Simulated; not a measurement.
# GaCCl (singlet): PBE, r2SCAN, B97M-V, PBE0, B3LYP, wB97X-V over vertical spin and charge gaps and displaced geometries, cc-pVDZ, part 2 of 3

Gaussian basis; cc-pVDZ, all electrons in the functionals.

## Step 12: B97M-V, charge 0, singlet

in.yaml

```yaml
crystal:
  periodic: [false, false, false]
  atoms:
    - {symbol: C, position_ang: [0.000000, 0.000000, -1.986233]}
    - {symbol: Ga, position_ang: [0.000000, 0.000000, -0.068233]}
    - {symbol: Cl, position_ang: [0.000000, 0.000000, 2.054467]}
basis:
  gaussian: {orbitals: cc-pVDZ}
magnetization: {spin_polarized: true, initial_magnetization: 0}
hamiltonian: {xc: {name: B97M-V}}
```

On the command line:

```
$ dft run in.yaml --threads 1 --pin off --events-out ev --progress --plain --max-ram 2393MiB
```

Log (excerpt; [...] marks lines left out):

```text
Functional definition: B97M-V
  name "B97M-V"
  cite "Mardirossian & Head-Gordon, J. Chem. Phys. 142, 074111 (2015) doi:10.1063/1.4907719"
  cite "Becke, J. Chem. Phys. 107, 8554 (1997) doi:10.1063/1.475007"
  cite "Vydrov & Van Voorhis, J. Chem. Phys. 133, 244103 (2010) doi:10.1063/1.3521275"
  # Of w^i u^j: cxij and so on, Table III.
[...]
  gx(w, u) = cx00 + cx01*u + cx02*u^2 + (cx10 + cx11*u)*w
[...]
      + integral(e_c_pw_mod_opposite_spin*gos(b97_w_opposite, b97_u_opposite)) + vv10(b, c)
653 factors; integrals over basis functions are off by at most 5.0e-4 eV
[...]
mean field -65919.53074763 eV, -2422.4980731127 hartree, gradient 4.4e-5 eV, S^2 1.003463; 8 other end points of the search recorded, 0 dependent functions left out
reference -65919.53079433 eV, -2422.4980748289 hartree; 27, 27 occupied and 32, 32 virtual orbitals, 653 factors
Total energy: -65919.53079433 eV, -2422.4980748289 hartree
```

Run time: 30 s. Hardware: 1 thread of Intel Xeon Platinum 8488C, shared host.

From the report: ⟨S²⟩ of the determinant 1.003 (pure singlet: 0.00). The determinant is far from a pure spin state, so its energy mixes those of several spin states (harmless only where they are near-degenerate, as at dissociation).

## Step 13: B97M-V, displaced geometry v2

in.yaml

```yaml
crystal:
  periodic: [false, false, false]
  atoms:
    - {symbol: C, position_ang: [0.084376, 0.005225, -1.991236]}
    - {symbol: Ga, position_ang: [-0.080498, 0.013599, -0.061642]}
    - {symbol: Cl, position_ang: [-0.003878, -0.018825, 2.052878]}
basis:
  gaussian: {orbitals: cc-pVDZ}
magnetization: {spin_polarized: true, initial_magnetization: 0}
hamiltonian: {xc: {name: B97M-V}}
```

Launched as before.

Log (excerpt; [...] marks lines left out):

```text
Functional definition: B97M-V
  name "B97M-V"
  cite "Mardirossian & Head-Gordon, J. Chem. Phys. 142, 074111 (2015) doi:10.1063/1.4907719"
  cite "Becke, J. Chem. Phys. 107, 8554 (1997) doi:10.1063/1.475007"
  cite "Vydrov & Van Voorhis, J. Chem. Phys. 133, 244103 (2010) doi:10.1063/1.3521275"
  # Of w^i u^j: cxij and so on, Table III.
[...]
  gx(w, u) = cx00 + cx01*u + cx02*u^2 + (cx10 + cx11*u)*w
[...]
      + integral(e_c_pw_mod_opposite_spin*gos(b97_w_opposite, b97_u_opposite)) + vv10(b, c)
653 factors; integrals over basis functions are off by at most 4.9e-4 eV
[...]
mean field -65919.52307523 eV, -2422.4977911570 hartree, gradient 9.3e-6 eV, S^2 1.003488; 9 other end points of the search recorded, 0 dependent functions left out
reference -65919.52312162 eV, -2422.4977928621 hartree; 27, 27 occupied and 32, 32 virtual orbitals, 653 factors
Total energy: -65919.52312162 eV, -2422.4977928621 hartree
```

Run time: 70 s. Hardware: 1 thread of Intel Xeon Platinum 8488C, shared host.

From the report: ⟨S²⟩ of the determinant 1.003 (pure singlet: 0.00). The determinant is far from a pure spin state, so its energy mixes those of several spin states (harmless only where they are near-degenerate, as at dissociation).

From charge 0, singlet: +0.2 kcal/mol.

## Step 14: PBE0, charge 0, singlet

in.yaml

```yaml
crystal:
  periodic: [false, false, false]
  atoms:
    - {symbol: C, position_ang: [0.000000, 0.000000, -1.986233]}
    - {symbol: Ga, position_ang: [0.000000, 0.000000, -0.068233]}
    - {symbol: Cl, position_ang: [0.000000, 0.000000, 2.054467]}
basis:
  gaussian: {orbitals: cc-pVDZ}
magnetization: {spin_polarized: true, initial_magnetization: 0}
hamiltonian: {xc: {name: PBE0}}
output: {orbitals: {seedname: orbitals}}
```

Launched as before.

Log (excerpt; [...] marks lines left out):

```text
Functional definition: PBE0
  name "PBE0"
  cite "Adamo & Barone, J. Chem. Phys. 110, 6158 (1999) doi:10.1063/1.478522"
  cite "Perdew, Burke & Ernzerhof, Phys. Rev. Lett. 77, 3865 (1996) doi:10.1103/PhysRevLett.77.3865"
  parent pbe
[...]
653 factors; integrals over basis functions are off by at most 5.0e-4 eV
[...]
mean field -65920.46831100 eV, -2422.5325279310 hartree, gradient 2.5e-5 eV, S^2 1.004222; 6 other end points of the search recorded, 0 dependent functions left out
reference -65920.46833469 eV, -2422.5325288018 hartree; 27, 27 occupied and 32, 32 virtual orbitals, 653 factors
Total energy: -65920.46833469 eV, -2422.5325288018 hartree
```

Run time: 9 s. Hardware: 1 thread of Intel Xeon Platinum 8488C, shared host.

From the report: ⟨S²⟩ of the determinant 1.004 (pure singlet: 0.00). The determinant is far from a pure spin state, so its energy mixes those of several spin states (harmless only where they are near-degenerate, as at dissociation).

## Step 15: PBE0, charge 0, triplet

Changes to in.yaml since step 14:

```diff
@@ -8,4 +8,4 @@
   gaussian: {orbitals: cc-pVDZ}
-magnetization: {spin_polarized: true, initial_magnetization: 0}
+magnetization: {spin_polarized: true, initial_magnetization: 2}
 hamiltonian: {xc: {name: PBE0}}
-output: {orbitals: {seedname: orbitals}}
+output: {forces: true, orbitals: {seedname: orbitals}}
```

The command is unchanged.

Log:

```text
Functional definition: PBE0
  name "PBE0"
  cite "Adamo & Barone, J. Chem. Phys. 110, 6158 (1999) doi:10.1063/1.478522"
  cite "Perdew, Burke & Ernzerhof, Phys. Rev. Lett. 77, 3865 (1996) doi:10.1103/PhysRevLett.77.3865"
  parent pbe
  parameter a = 0.25
  parameter kappa = 0.804
  parameter beta = 0.06672455060314922
  exchange = (1 - a)*pbe_x(kappa = kappa, mu = beta*pi^2/3) + a*exact_x
  correlation = pbe_c(beta = beta)
653 factors; integrals over basis functions are off by at most 5.0e-4 eV
mean field evaluation 1: about -65918.0976 eV, gradient 2.0e1 eV
mean field evaluation 2: about -65907.0469 eV, gradient 4.0e1 eV
mean field evaluation 4: about -65920.7364 eV, gradient 2.6e0 eV
mean field evaluation 8: about -65920.8103 eV, gradient 1.3e-1 eV
mean field evaluation 16: about -65920.8106 eV, gradient 1.8e-4 eV
mean field -65920.81058981 eV, -2422.5451064453 hartree, gradient 3.1e-5 eV, S^2 2.005496; 0 other end points of the search recorded, 0 dependent functions left out
the calculation of the forces begins
reference -65920.81061402 eV, -2422.5451073348 hartree; 28, 26 occupied and 31, 33 virtual orbitals, 653 factors
Total energy: -65920.81061402 eV, -2422.5451073348 hartree
Atom 0 at     0.000000     0.000000    -1.986233 Å, force     0.000000    -0.000000    -0.357810 eV/Å
Atom 1 at     0.000000     0.000000    -0.068233 Å, force    -0.000000     0.000000    -0.202019 eV/Å
Atom 2 at     0.000000     0.000000     2.054467 Å, force     0.000000    -0.000000     0.559829 eV/Å
Dipole moment:     0.000000    -0.000000     0.325578 e Å
```

Run time: 2.5 s. Hardware: 1 thread of Intel Xeon Platinum 8488C, shared host.

From the report: ⟨S²⟩ of the determinant 2.005 (pure triplet: 2.00).

From charge 0, singlet: -7.9 kcal/mol.

The fields below are evaluated on a grid from the run's orbitals.

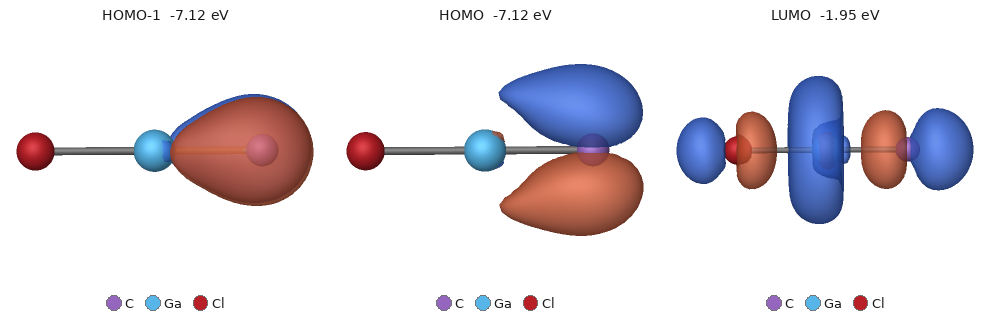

Frontier orbitals at PBE0/cc-pVDZ (alpha spin); each surface holds 70 % of the orbital's density, blue and red mark the sign.

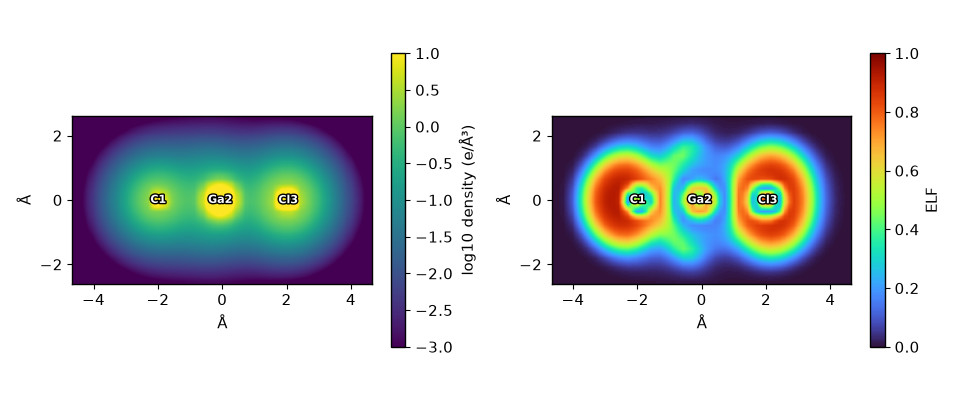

Density (left) and ELF (right) in a plane through or near 3 of the atoms.

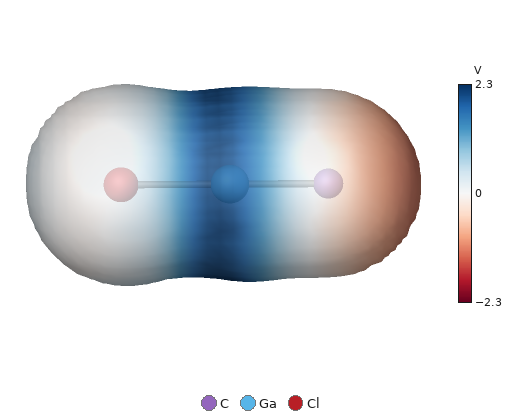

The potential that a unit positive charge feels on the 0.002 e/bohr³ surface, from -1.16 V near C1 to 2.30 V near Ga2.

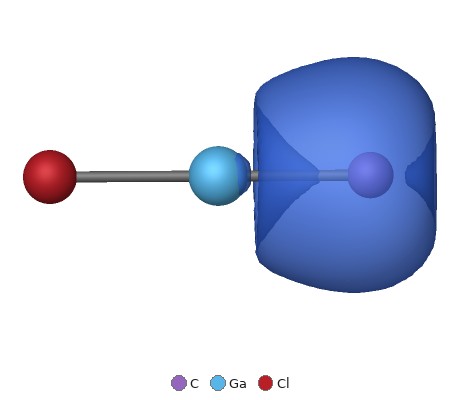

Spin density at ±0.03 e/Å³ (alpha excess blue, beta excess red).

## Step 16: PBE0, charge 1, doublet

Changes to in.yaml since step 15:

```diff
@@ -8,4 +8,5 @@
   gaussian: {orbitals: cc-pVDZ}
-magnetization: {spin_polarized: true, initial_magnetization: 2}
+total_charge: 1
+magnetization: {spin_polarized: true, initial_magnetization: 1}
 hamiltonian: {xc: {name: PBE0}}
-output: {forces: true, orbitals: {seedname: orbitals}}
+output: {orbitals: {seedname: orbitals}}
```

Same command.

Log (excerpt; [...] marks lines left out):

```text
Functional definition: PBE0
  name "PBE0"
  cite "Adamo & Barone, J. Chem. Phys. 110, 6158 (1999) doi:10.1063/1.478522"
  cite "Perdew, Burke & Ernzerhof, Phys. Rev. Lett. 77, 3865 (1996) doi:10.1103/PhysRevLett.77.3865"
  parent pbe
[...]
651 factors; integrals over basis functions are off by at most 5.0e-4 eV
[...]
mean field -65911.54755144 eV, -2422.2046960640 hartree, gradient 4.0e-5 eV, S^2 1.204395; 5 other end points of the search recorded, 0 dependent functions left out
reference -65911.54757603 eV, -2422.2046969675 hartree; 27, 26 occupied and 32, 33 virtual orbitals, 651 factors
Total energy: -65911.54757603 eV, -2422.2046969675 hartree
```

Wall time 6 s (1 thread of Intel Xeon Platinum 8488C, shared host).

From the report: ⟨S²⟩ of the determinant 1.204 (pure doublet: 0.75).

From charge 0, singlet: +205.7 kcal/mol.

## Step 17: PBE0, displaced geometry v1

in.yaml

```yaml
crystal:
  periodic: [false, false, false]
  atoms:
    - {symbol: C, position_ang: [-0.015433, -0.009008, -1.964594]}
    - {symbol: Ga, position_ang: [-0.016266, -0.025151, -0.057747]}
    - {symbol: Cl, position_ang: [0.031698, 0.034159, 2.022340]}
basis:
  gaussian: {orbitals: cc-pVDZ}
magnetization: {spin_polarized: true, initial_magnetization: 0}
hamiltonian: {xc: {name: PBE0}}
output: {orbitals: {seedname: orbitals}}
```

Same command.

Log (excerpt; [...] marks lines left out):

```text
Functional definition: PBE0
  name "PBE0"
  cite "Adamo & Barone, J. Chem. Phys. 110, 6158 (1999) doi:10.1063/1.478522"
  cite "Perdew, Burke & Ernzerhof, Phys. Rev. Lett. 77, 3865 (1996) doi:10.1103/PhysRevLett.77.3865"
  parent pbe
[...]
653 factors; integrals over basis functions are off by at most 5.1e-4 eV
[...]
mean field -65920.42741567 eV, -2422.5310250555 hartree, gradient 2.5e-6 eV, S^2 1.004229; 7 other end points of the search recorded, 0 dependent functions left out
reference -65920.42743960 eV, -2422.5310259349 hartree; 27, 27 occupied and 32, 32 virtual orbitals, 653 factors
Total energy: -65920.42743960 eV, -2422.5310259349 hartree
```

Wall time 34 s (1 thread of Intel Xeon Platinum 8488C, shared host).

From the report: ⟨S²⟩ of the determinant 1.004 (pure singlet: 0.00). The determinant is far from a pure spin state, so its energy mixes those of several spin states (harmless only where they are near-degenerate, as at dissociation).

From charge 0, singlet: +0.9 kcal/mol.

## Step 18: PBE0, displaced geometry v2

in.yaml

```yaml
crystal:
  periodic: [false, false, false]
  atoms:
    - {symbol: C, position_ang: [0.084376, 0.005225, -1.991236]}
    - {symbol: Ga, position_ang: [-0.080498, 0.013599, -0.061642]}
    - {symbol: Cl, position_ang: [-0.003878, -0.018825, 2.052878]}
basis:
  gaussian: {orbitals: cc-pVDZ}
magnetization: {spin_polarized: true, initial_magnetization: 0}
hamiltonian: {xc: {name: PBE0}}
output: {forces: true, orbitals: {seedname: orbitals}}
```

Launched as before.

Log:

```text
Functional definition: PBE0
  name "PBE0"
  cite "Adamo & Barone, J. Chem. Phys. 110, 6158 (1999) doi:10.1063/1.478522"
  cite "Perdew, Burke & Ernzerhof, Phys. Rev. Lett. 77, 3865 (1996) doi:10.1103/PhysRevLett.77.3865"
  parent pbe
  parameter a = 0.25
  parameter kappa = 0.804
  parameter beta = 0.06672455060314922
  exchange = (1 - a)*pbe_x(kappa = kappa, mu = beta*pi^2/3) + a*exact_x
  correlation = pbe_c(beta = beta)
653 factors; integrals over basis functions are off by at most 4.9e-4 eV
mean field evaluation 1: about -65916.5887 eV, gradient 2.0e1 eV
mean field evaluation 2: about -65902.0705 eV, gradient 4.4e1 eV
mean field evaluation 4: about -65919.3361 eV, gradient 2.6e0 eV
mean field evaluation 8: about -65919.4059 eV, gradient 1.5e-1 eV
mean field evaluation 16: about -65919.4061 eV, gradient 6.1e-5 eV
mean field evaluation 32: about -65920.4637 eV, gradient 1.6e-5 eV
mean field evaluation 64: about -65920.4637 eV, gradient 3.6e-4 eV
mean field evaluation 96: about -65919.4061 eV, gradient 1.4e-2 eV
mean field -65920.46373215 eV, -2422.5323596613 hartree, gradient 2.3e-10 eV, S^2 1.004370; 8 other end points of the search recorded, 0 dependent functions left out
the calculation of the forces begins
reference -65920.46375589 eV, -2422.5323605340 hartree; 27, 27 occupied and 32, 32 virtual orbitals, 653 factors
Total energy: -65920.46375589 eV, -2422.5323605340 hartree
Atom 0 at     0.084376     0.005225    -1.991236 Å, force    -0.029371     0.005164    -0.043850 eV/Å
Atom 1 at    -0.080498     0.013599    -0.061642 Å, force     0.036161    -0.000135    -0.602805 eV/Å
Atom 2 at    -0.003878    -0.018825     2.052878 Å, force    -0.006790    -0.005029     0.646655 eV/Å
Dipole moment:    -0.064603     0.007483     0.311581 e Å
```

Wall time 45 s (1 thread of Intel Xeon Platinum 8488C, shared host).

From the report: ⟨S²⟩ of the determinant 1.004 (pure singlet: 0.00). The determinant is far from a pure spin state, so its energy mixes those of several spin states (harmless only where they are near-degenerate, as at dissociation).

From charge 0, singlet: +0.1 kcal/mol.

## Step 19: B3LYP, charge 0, singlet

in.yaml

```yaml
crystal:
  periodic: [false, false, false]
  atoms:
    - {symbol: C, position_ang: [0.000000, 0.000000, -1.986233]}
    - {symbol: Ga, position_ang: [0.000000, 0.000000, -0.068233]}
    - {symbol: Cl, position_ang: [0.000000, 0.000000, 2.054467]}
basis:
  gaussian: {orbitals: cc-pVDZ}
magnetization: {spin_polarized: true, initial_magnetization: 0}
hamiltonian: {xc: {name: B3LYP}}
```

Launched as before.

Log (excerpt; [...] marks lines left out):

```text
Functional definition: B3LYP
  name "B3LYP"
  cite "Stephens, Devlin, Chabalowski & Frisch, J. Phys. Chem. 98, 11623 (1994) doi:10.1021/j100096a001"
  cite "Becke, Phys. Rev. A 38, 3098 (1988) doi:10.1103/PhysRevA.38.3098"
  cite "Lee, Yang & Parr, Phys. Rev. B 37, 785 (1988) doi:10.1103/PhysRevB.37.785"
  cite "Vosko, Wilk & Nusair, Can. J. Phys. 58, 1200 (1980) doi:10.1139/p80-159"
[...]
653 factors; integrals over basis functions are off by at most 5.0e-4 eV
[...]
mean field -65934.54007376 eV, -2423.0496556742 hartree, gradient 1.6e-5 eV, S^2 1.003208; 5 other end points of the search recorded, 0 dependent functions left out
reference -65934.54027473 eV, -2423.0496630596 hartree; 27, 27 occupied and 32, 32 virtual orbitals, 653 factors
Total energy: -65934.54027473 eV, -2423.0496630596 hartree
```

Run time: 9 s. Hardware: 1 thread of Intel Xeon Platinum 8488C, shared host.

From the report: ⟨S²⟩ of the determinant 1.003 (pure singlet: 0.00). The determinant is far from a pure spin state, so its energy mixes those of several spin states (harmless only where they are near-degenerate, as at dissociation).

## Step 20: B3LYP, charge 0, triplet

Changes to in.yaml since step 19:

```diff
@@ -8,3 +8,3 @@
   gaussian: {orbitals: cc-pVDZ}
-magnetization: {spin_polarized: true, initial_magnetization: 0}
+magnetization: {spin_polarized: true, initial_magnetization: 2}
 hamiltonian: {xc: {name: B3LYP}}
```

The command is unchanged.

Log (excerpt; [...] marks lines left out):

```text
Functional definition: B3LYP
  name "B3LYP"
  cite "Stephens, Devlin, Chabalowski & Frisch, J. Phys. Chem. 98, 11623 (1994) doi:10.1021/j100096a001"
  cite "Becke, Phys. Rev. A 38, 3098 (1988) doi:10.1103/PhysRevA.38.3098"
  cite "Lee, Yang & Parr, Phys. Rev. B 37, 785 (1988) doi:10.1103/PhysRevB.37.785"
  cite "Vosko, Wilk & Nusair, Can. J. Phys. 58, 1200 (1980) doi:10.1139/p80-159"
[...]
653 factors; integrals over basis functions are off by at most 5.0e-4 eV
[...]
mean field -65934.83803357 eV, -2423.0606054953 hartree, gradient 3.4e-5 eV, S^2 2.005668; 0 other end points of the search recorded, 0 dependent functions left out
reference -65934.83823384 eV, -2423.0606128551 hartree; 28, 26 occupied and 31, 33 virtual orbitals, 653 factors
Total energy: -65934.83823384 eV, -2423.0606128551 hartree
```

Run time: 2.1 s. Hardware: 1 thread of Intel Xeon Platinum 8488C, shared host.

From the report: ⟨S²⟩ of the determinant 2.006 (pure triplet: 2.00).

From charge 0, singlet: -6.9 kcal/mol.

(Part 2 of 3 ends here.)
